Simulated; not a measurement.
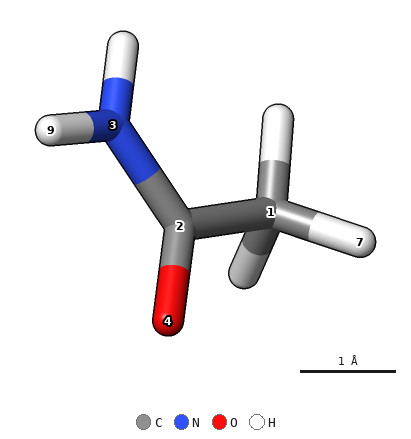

Figure 1. The structure (stick view, seen at a tilt; atoms are numbered from 1 in the order of the input). Bond lengths as drawn: C–C 1.45 Å, C–H 1.05 Å, C–N 1.30 Å, C–O 1.16 Å and H–N 0.96 to 0.97 Å.

# Single-point calculation of C2H5NO (charge +3)

- system: C2H5NO, charge +3, multiplicity 2
- method: UKS SVWN5/def2-SVP

Some settings of this run were made unusual or wrong on purpose. The geometry was changed on purpose from one at this level: PBE0-D4/def2-TZVP. Figures and captions count atoms from 1; the log counts them from 0 in places.

## Input
```yaml
crystal:
  periodic: [false, false, false]
  atoms:
    - {symbol: C, position_ang: [-0.485337, 0.769233, -0.525415]}
    - {symbol: C, position_ang: [0.444803, -0.307500, -0.253181]}
    - {symbol: N, position_ang: [0.362371, -0.837787, 0.934180]}
    - {symbol: O, position_ang: [1.210725, -0.678676, -1.046522]}
    - {symbol: H, position_ang: [-1.131555, 0.461975, -1.290756]}
    - {symbol: H, position_ang: [-1.053003, 1.059470, 0.305200]}
    - {symbol: H, position_ang: [0.054450, 1.592072, -0.881730]}
    - {symbol: H, position_ang: [-0.272670, -0.535660, 1.590587]}
    - {symbol: H, position_ang: [0.955175, -1.567671, 1.151317]}
basis:
  gaussian: {orbitals: def2-SVP}
total_charge: 3
magnetization: {spin_polarized: true, initial_magnetization: 1}
hamiltonian: {xc: {name: SVWN5}}
output: {forces: true}
```

Hardware: 2 threads of Arm Neoverse V2, 23 GiB of memory available, shared host.

Launched with:
```bash
dft run in.yaml --threads 2 --pin off --events-out ev --progress --plain --max-ram 4352MiB
```

## Log
```
Functional definition: SVWN5
  name "SVWN5"
  cite "Dirac, Proc. Camb. Phil. Soc. 26, 376 (1930) doi:10.1017/S0305004100016108"
  cite "Slater, Phys. Rev. 81, 385 (1951) doi:10.1103/PhysRev.81.385"
  cite "Vosko, Wilk & Nusair, Can. J. Phys. 58, 1200 (1980) doi:10.1139/p80-159"
  exchange = slater_x
  correlation = vwn5_c
921 factors; their error is unknown
mean field evaluation 1: about -5541.4489 eV, gradient 9.1e1 eV
mean field evaluation 2: about -5219.7138 eV, gradient 2.0e2 eV
mean field evaluation 4: about -5536.4637 eV, gradient 9.7e1 eV
mean field evaluation 8: about -5583.2612 eV, gradient 1.7e1 eV
mean field evaluation 16: about -5585.9608 eV, gradient 2.3e-1 eV
mean field evaluation 32: about -5585.9247 eV, gradient 1.9e-5 eV
mean field evaluation 64: about -5585.9955 eV, gradient 1.0e-6 eV
mean field evaluation 96: about -5585.4193 eV, gradient 8.0e0 eV
mean field evaluation 128: about -5585.6995 eV, gradient 2.5e0 eV
mean field evaluation 160: about -5586.0208 eV, gradient 5.3e-4 eV
mean field evaluation 192: about -5580.6463 eV, gradient 2.3e1 eV
mean field evaluation 224: about -5582.7716 eV, gradient 7.7e0 eV
mean field evaluation 256: about -5585.9711 eV, gradient 5.8e-1 eV
mean field -5586.16436556 eV, -205.2877539962 hartree, gradient 9.8e-6 eV, S^2 1.569337; 21 other end points of the search recorded, 0 dependent functions left out
the calculation of the forces begins
reference -5586.16438485 eV, -205.2877547052 hartree; 15, 14 occupied and 66, 67 virtual orbitals, 921 factors
Total energy: -5586.16438485 eV, -205.2877547052 hartree
Atom 0 at    -0.485337     0.769233    -0.525415 Å, force     0.618880    -2.763484     3.497181 eV/Å
Atom 1 at     0.444803    -0.307500    -0.253181 Å, force    -4.272470     1.762969     3.053139 eV/Å
Atom 2 at     0.362371    -0.837787     0.934180 Å, force     0.849173    -0.394728    -1.044037 eV/Å
Atom 3 at     1.210725    -0.678676    -1.046522 Å, force     5.447556    -2.263322    -5.644864 eV/Å
Atom 4 at    -1.131555     0.461975    -1.290756 Å, force    -2.594947    -0.299448    -5.652677 eV/Å
Atom 5 at    -1.053003     1.059470     0.305200 Å, force    -1.249459     1.370733     3.336757 eV/Å
Atom 6 at     0.054450     1.592072    -0.881730 Å, force     1.406520     5.394187    -3.574817 eV/Å
Atom 7 at    -0.272670    -0.535660     1.590587 Å, force    -3.568638     1.639679     4.171754 eV/Å
Atom 8 at     0.955175    -1.567671     1.151317 Å, force     3.363386    -4.446586     1.857565 eV/Å
Dipole moment:    -0.634932     0.325220     0.581563 e Å
```

## What the run reported

```tsv
quantity	value
outcome	converged
total energy	−5586.1644 eV
⟨S²⟩	1.569
SCF solution under orbital rotations	stable
largest force (length of the vector)	8.165 eV/Å
wall time	9.5 s (CPU time 18 s)
peak memory	0.17 GiB
```

A setting was made wrong on purpose: charge. The program still converged; that alone doesn't make its numbers results for the intended system. ⟨S²⟩ is 1.57 against 0.75 for a pure state: the solution is spin-contaminated.
